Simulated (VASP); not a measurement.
**Run report: In2Ge2O7, dielectric calculation (part 1 of 2)**

The run: dielectric calculation of In2Ge2O7 (11 atoms in the cell). Method and program: Kohn-Sham DFT of a periodic cell, PBE, VASP PAW PBE potentials, recommended, no spin polarisation (VASP 6.6.1).

The structure derives from an entry of the Crystallography Open Database. It belongs to a series of runs on one base structure; here: grid = ENCUT=350 k=4x4x4 EDIFF=1e-08 PREC=Accurate LREAL=False SIGMA=0.01.

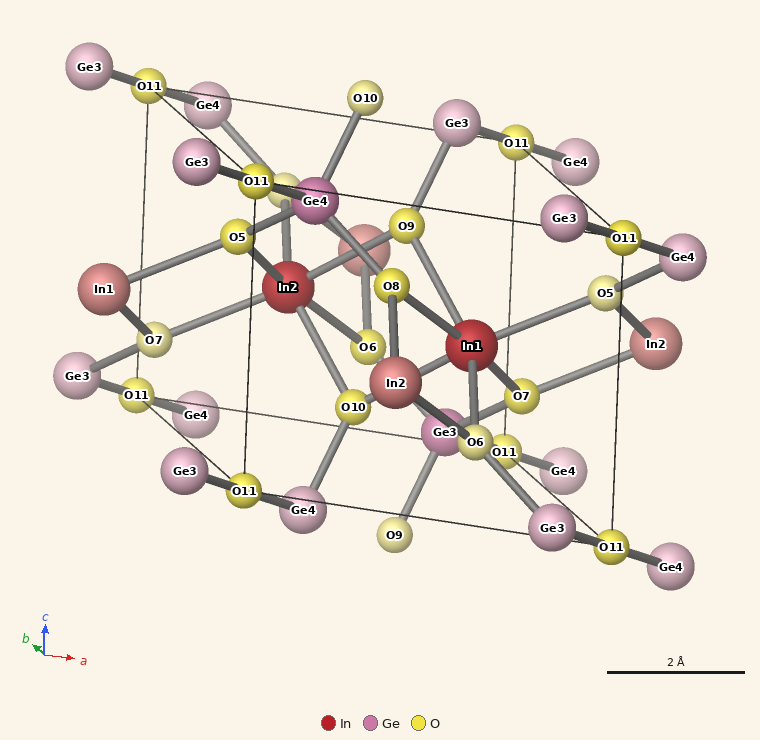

Fig. 1: The structure (ball-and-stick view of the cell of the calculation, seen slightly off an axis; neighbours outside the cell are drawn fainter; atoms are numbered from 1 in the order of the input). Near neighbours in the crystal (not all of them lie inside the picture): In has 6 O at 2.12 to 2.20 Å; Ge has 4 O at 1.68 to 1.72 Å; O has 1 Ge at 1.72 Å and 2 In at 2.12 to 2.20 Å; O has 2 Ge at 1.68 Å.

## Results in brief

```csv
quantity,value
outcome,converged
space group (tolerance 0.01 Å),C2/m (12)
electrons treated,96
Fermi energy of the self-consistent step,3.732 eV
gap on the k-point mesh,2.32 eV
"ε∞ (xx, yy, zz)","3.88, 3.63, 3.60"
hardware,"1 thread of AMD EPYC (Zen 5), 64 GiB of memory available, shared host"
wall time,15 min
peak memory,0.38 GiB
```

## Notes

Settings chosen away from the usual ones: grid = ENCUT=350 k=4x4x4 EDIFF=1e-08 PREC=Accurate LREAL=False SIGMA=0.01. The settings depart from the standard set-up of this series, which can bear on the numbers.

## INCAR
```
SYSTEM = In2Ge2O7
PREC     = Accurate       ! precision mode
ENCUT    = 350            ! plane-wave cutoff, eV
EDIFF    = 1E-8           ! SCF threshold, eV
ISMEAR   = 0              ! smearing method
SIGMA    = 0.01           ! smearing width, eV
LREAL    = .False.        ! projectors in reciprocal space
LASPH    = .True.         ! aspherical terms in the spheres
NELM     = 100            ! most SCF steps
ALGO     = Normal         ! electronic algorithm
ISIF     = 2              ! what is computed and relaxed
LWAVE    = .False.        ! write WAVECAR
LCHARG   = .False.        ! write CHGCAR
GGA      = PE             ! functional
LEPSILON = .True.         ! dielectric tensor by DFPT
```

## KPOINTS
```
Automatic mesh
0
Gamma
  4 4 4
  0 0 0
```

## POSCAR
```
In2Ge2O7
1.0
    3.2950000000     -4.3600000000      0.0000000000
    3.2950000000      4.3600000000      0.0000000000
   -1.0208464019      0.0000000000      4.8027047196
In Ge O
2 2 7
Direct
    0.6930000000      0.3070000000      0.5000000000
    0.3070000000      0.6930000000      0.5000000000
    0.7680000000      0.7680000000      0.0920000000
    0.2320000000      0.2320000000      0.9080000000
    0.0780000000      0.4020000000      0.7110000000
    0.5980000000      0.9220000000      0.2890000000
    0.9220000000      0.5980000000      0.2890000000
    0.4020000000      0.0780000000      0.7110000000
    0.5900000000      0.5900000000      0.7820000000
    0.4100000000      0.4100000000      0.2180000000
    0.0000000000      0.0000000000      0.0000000000
```

Command:
```bash
cat potpaw_PBE.64/In_d/POTCAR potpaw_PBE.64/Ge_d/POTCAR potpaw_PBE.64/O/POTCAR > POTCAR
mpirun -np 1 vasp_std > vasp.out
```

## OSZICAR
```
N       E                     dE             d eps       ncg     rms          rms(c)
DAV:   1     0.118989388148E+04    0.11899E+04   -0.35436E+04  3523   0.282E+03
DAV:   2     0.170335253733E+03   -0.10196E+04   -0.96731E+03  2976   0.823E+02
DAV:   3    -0.588058728683E+02   -0.22914E+03   -0.22434E+03  3047   0.261E+02
DAV:   4    -0.767741946189E+02   -0.17968E+02   -0.17756E+02  3228   0.872E+01
DAV:   5    -0.775018157838E+02   -0.72762E+00   -0.72558E+00  3504   0.162E+01    0.226E+01
DAV:   6    -0.661091882004E+02    0.11393E+02   -0.38312E+01  4848   0.913E+01    0.127E+01
DAV:   7    -0.663996788132E+02   -0.29049E+00   -0.55245E+00  3320   0.109E+01    0.473E+00
DAV:   8    -0.663321423261E+02    0.67536E-01   -0.28433E-01  4136   0.564E+00    0.241E+00
DAV:   9    -0.663173003105E+02    0.14842E-01   -0.74131E-02  4288   0.292E+00    0.272E-01
DAV:  10    -0.663179129059E+02   -0.61260E-03   -0.10087E-02  3872   0.969E-01    0.174E-01
[... 172 further cycles ...]
RMM:  25    -0.107119518692E+01    0.53760E-07   -0.11164E-05  5953   0.139E-03    0.846E-06
 Linear response to external field, progress :
  Direction:   3
       N       E                     dE             d eps       ncg     rms          rms(c)
RMM:   1    -0.240185293194E+00   -0.24019E+00    0.63274E+00  3283   0.231E+01
RMM:   2    -0.993790850289E+00   -0.75361E+00   -0.82214E-01  6001   0.389E+00    0.162E+00
RMM:   3    -0.100445021553E+01   -0.10659E-01   -0.18881E-01  5753   0.158E+00    0.102E+00
RMM:   4    -0.104268437579E+01   -0.38234E-01   -0.60883E-02  5861   0.100E+00    0.180E-01
RMM:   5    -0.105728467390E+01   -0.14600E-01   -0.13649E-02  5749   0.461E-01    0.892E-02
RMM:   6    -0.106075993450E+01   -0.34753E-02   -0.41616E-03  5982   0.226E-01    0.370E-02
RMM:   7    -0.106182799479E+01   -0.10681E-02   -0.12440E-03  6111   0.112E-01    0.359E-02
RMM:   8    -0.106205865467E+01   -0.23066E-03   -0.38447E-04  6131   0.552E-02    0.362E-02
RMM:   9    -0.106211451112E+01   -0.55856E-04   -0.74350E-05  6249   0.265E-02    0.391E-02
```

## Parts of OUTCAR
```
SYSTEM = In2Ge2O7
   PREC = Accurate
   ENCUT = 350
   EDIFF = 1E-8
   ISMEAR = 0
   LREAL = .False.
   LASPH = .True.
   NELM = 100
   ISIF = 2
   GGA = PE
   LEPSILON = .True.

 Found     24 irreducible k-points:

 Following reciprocal coordinates:
            Coordinates               Weight
  0.000000  0.000000  0.000000      1.000000
  0.250000  0.000000  0.000000      4.000000
  0.500000  0.000000  0.000000      2.000000
  0.250000  0.250000  0.000000      2.000000
  0.500000  0.250000  0.000000      4.000000
 -0.250000  0.250000  0.000000      2.000000
   k-points           NKPTS =     24   k-points in BZ     NKDIM =     24   number of bands    NBANDS=     57
   number of dos      NEDOS =    301   number of ions     NIONS =     11
   total plane-waves  NPLWV =  38880
   dimension x,y,z NGX =    36 NGY =   36 NGZ =   30
   dimension x,y,z NGXF=    72 NGYF=   72 NGZF=   60
   ions per type =               2   2   7
   NGX,Y,Z   is equivalent  to a cutoff of  10.95, 10.95, 10.16 a.u.
   NGXF,Y,Z  is equivalent  to a cutoff of  21.90, 21.90, 20.32 a.u.
 SYSTEM =  In2Ge2O7
   PREC   = accura    normal or accurate (medium, high low for compatibility)
   ISTART =      0    job   : 0-new  1-cont  2-samecut
   ICHARG =      2    charge: 1-file 2-atom 10-const
   ISPIN  =      1    spin polarized calculation?
   LNONCOLLINEAR =      F non collinear calculations
   LSORBIT =      F    spin-orbit coupling
   LASPH  =      T    aspherical Exc in radial PAW
   ENCUT  =  350.0 eV  25.72 Ry    5.07 a.u.   8.34  8.34  7.49*2*pi/ulx,y,z
   NELM   =    100;   NELMIN=  2; NELMDL= -5     # of ELM steps
   EDIFF  = 0.1E-07   stopping-criterion for ELM
   LREAL  =      F    real-space projection
   EDIFFG = 0.1E-06   stopping-criterion for IOM
   NSW    =      0    number of steps for IOM
   IBRION =     -1    ionic relax: 0-MD 1-quasi-New 2-CG
   NFREE  =      0    steps in history (QN), initial steepest desc. (CG)
   ISIF   =      2    stress and relaxation
   ISYM   =      2    0-nonsym 1-usesym 2-fastsym
   POTIM  = 0.5000    time-step for ionic-motion
   TEBEG  =    0.0;   TEEND  =   0.0 temperature during run
   PSTRESS=    0.0 pullay stress
   NELECT =      96.0000    total number of electrons
   NUPDOWN=      -1.0000    fix difference up-down
   EMIN   =  10.00;   EMAX   =-10.00  energy-range for DOS
   EFERMI =   0.00;   METHOD = LEGACY
   ISMEAR =     0;   SIGMA  =   0.01  broadening in eV -4-tet -1-fermi 0-gaus
   EFERMI_NEDOS =   21; number of points for ismear=-14 and -15
   IALGO  =     38    algorithm
   IMIX   =      4    mixing-type and parameters
     AMIX     =   0.40;   BMIX     =  1.00
     AMIX_MAG =   1.60;   BMIX_MAG =  1.00
  volume/ion in A,a.u.               =      12.54        84.66
  Fermi-wavevector in a.u.,A,eV,Ry     =   1.450594  2.741226 28.629705  2.104224
  Thomas-Fermi vector in A             =   2.568188
   LORBIT       =      0    0 simple, 1 ext, 2 COOP (PROOUT), +10 PAW based schemes
   GGA     = PE    functional components
   LHFCALC =     F    Hartree Fock is set to
   AEXX    =    0.0000 exact exchange contribution
   IVDW    =     0    specifies the selected vdW correction
   LEPSILON=     T    determine dielectric tensor
   LRPA    =     F    only Hartree local field effects (RPA)
 non-spin polarized calculation
 Gauss-broadening in eV      SIGMA  =   0.01
  energy-cutoff  :      350.00
  volume of cell :      137.99
 maximum number of plane-waves:      2064
 NGX is ok and might be reduce to    36
   NGX = 17   NGY = 17   NGZ = 15

--------------------------------------- Ionic step        1  -------------------------------------------

 number of electron      95.9999993 magnetization

 E-fermi :   3.7316     XC(G=0): -10.5974     alpha+bet :-12.1150

 val. band max:        3.6830269653   @ k =   0.0000   0.0000   0.0000
 cond. band min:       6.0061279065   @ k =   0.0000   0.0000   0.0000
 fundamental gap:      2.3231009412
 Fermi energy:         3.7315552310

 k-point     1 :       0.0000    0.0000    0.0000
  band No.  band energies     occupation
      1     -19.6171      2.00000
      2     -19.3862      2.00000
      3     -19.3823      2.00000
      4     -19.3797      2.00000
      5     -19.3691      2.00000
      6     -19.3568      2.00000
      7     -19.0823      2.00000
      8     -19.0646      2.00000
      9     -19.0507      2.00000
     10     -19.0419      2.00000
     11     -15.4377      2.00000
     12     -13.9520      2.00000
     13     -13.2917      2.00000
     14     -13.2806      2.00000
     15     -13.1044      2.00000
     16     -13.0993      2.00000
     17     -13.0660      2.00000
     18      -8.5872      2.00000
     19      -8.4767      2.00000
     20      -8.4396      2.00000
     21      -8.3969      2.00000
     22      -8.3900      2.00000
     23      -8.3755      2.00000
     24      -8.3532      2.00000
     25      -8.3132      2.00000
     26      -8.3066      2.00000
     27      -8.0165      2.00000
     28      -4.0155      2.00000
     29      -3.5944      2.00000
     30      -1.7936      2.00000
     31      -0.8082      2.00000
     32      -0.7639      2.00000
     33      -0.6198      2.00000
     34       0.3066      2.00000
     35       0.3508      2.00000
     36       0.7658      2.00000
     37       1.1409      2.00000
     38       1.4836      2.00000
     39       1.8780      2.00000
     40       1.9729      2.00000
     41       2.2885      2.00000
     42       2.6195      2.00000
     43       2.6348      2.00000
     44       2.9283      2.00000
     45       2.9961      2.00000
     46       3.0251      2.00000
     47       3.1816      2.00000
     48       3.6830      2.00000
     49       6.0061      0.00000
     50      10.2734      0.00000
     51      11.5117      0.00000
     52      11.6274      0.00000
     53      11.9642      0.00000
     54      11.9842      0.00000
     55      12.5813      0.00000
     56      13.7020      0.00000
     57      14.2826      0.00000

 k-point     2 :       0.2500    0.0000    0.0000
  band No.  band energies     occupation
      1     -19.6211      2.00000
      2     -19.3833      2.00000
      3     -19.3812      2.00000
      4     -19.3794      2.00000
      5     -19.3696      2.00000
      6     -19.3564      2.00000
      7     -19.0803      2.00000
      8     -19.0666      2.00000
      9     -19.0526      2.00000
     10     -19.0399      2.00000
     11     -15.2799      2.00000
     12     -14.2968      2.00000
     13     -13.3695      2.00000
     14     -13.2043      2.00000
     15     -13.1673      2.00000
     16     -13.0787      2.00000
     17     -12.8453      2.00000
     18      -8.5867      2.00000
     19      -8.5312      2.00000
     20      -8.4913      2.00000
     21      -8.4588      2.00000
     22      -8.4217      2.00000
     23      -8.3489      2.00000
     24      -8.2903      2.00000
     25      -8.2842      2.00000
     26      -8.1887      2.00000
     27      -8.0071      2.00000
     28      -4.3790      2.00000
     29      -3.1583      2.00000
     30      -1.6341      2.00000
     31      -0.9069      2.00000
     32      -0.8011      2.00000
     33      -0.5991      2.00000
     34       0.1158      2.00000
     35       0.2817      2.00000
     36       1.0235      2.00000
     37       1.1361      2.00000
     38       1.4429      2.00000
     39       1.6804      2.00000
     40       1.9422      2.00000
     41       2.1742      2.00000
     42       2.5692      2.00000
     43       2.6504      2.00000
     44       2.8611      2.00000
     45       3.0547      2.00000
     46       3.0725      2.00000
     47       3.1488      2.00000
     48       3.5247      2.00000
     49       7.0293      0.00000
     50       9.9344      0.00000
     51      11.2635      0.00000
     52      11.3809      0.00000
     53      12.1008      0.00000
     54      12.1796      0.00000
     55      12.5327      0.00000
     56      13.6724      0.00000
     57      13.9632      0.00000

 k-point     3 :       0.5000    0.0000    0.0000
  band No.  band energies     occupation
      1     -19.6250      2.00000
      2     -19.3838      2.00000
      3     -19.3793      2.00000
      4     -19.3793      2.00000
      5     -19.3637      2.00000
      6     -19.3599      2.00000
      7     -19.0772      2.00000
      8     -19.0695      2.00000
      9     -19.0540      2.00000
     10     -19.0383      2.00000
     11     -14.9097      2.00000
     12     -14.7893      2.00000
     13     -13.4385      2.00000
     14     -13.2151      2.00000
     15     -13.1181      2.00000
     16     -13.0970      2.00000
     17     -12.6829      2.00000
     18      -8.6067      2.00000
     19      -8.5593      2.00000
     20      -8.4975      2.00000
     21      -8.4879      2.00000
     22      -8.4417      2.00000
     23      -8.3440      2.00000
     24      -8.2774      2.00000
     25      -8.2458      2.00000
     26      -8.1131      2.00000
     27      -7.9929      2.00000
     28      -4.6032      2.00000
     29      -2.8306      2.00000
     30      -1.5106      2.00000
     31      -0.9375      2.00000
     32      -0.6022      2.00000
     33      -0.5069      2.00000
     34      -0.1402      2.00000
     35       0.1285      2.00000
     36       0.3449      2.00000
     37       1.2246      2.00000
     38       1.4534      2.00000
     39       2.0463      2.00000
     40       2.1335      2.00000
     41       2.3312      2.00000
     42       2.3948      2.00000
     43       2.4937      2.00000
     44       2.6587      2.00000
     45       2.9952      2.00000
     46       3.0489      2.00000
     47       3.3704      2.00000
     48       3.4007      2.00000
     49       8.4937      0.00000
     50       8.9146      0.00000
     51      10.8442      0.00000
     52      11.4987      0.00000
     53      11.9417      0.00000
     54      12.5727      0.00000
     55      12.9138      0.00000
     56      13.2465      0.00000
     57      13.7626      0.00000
```
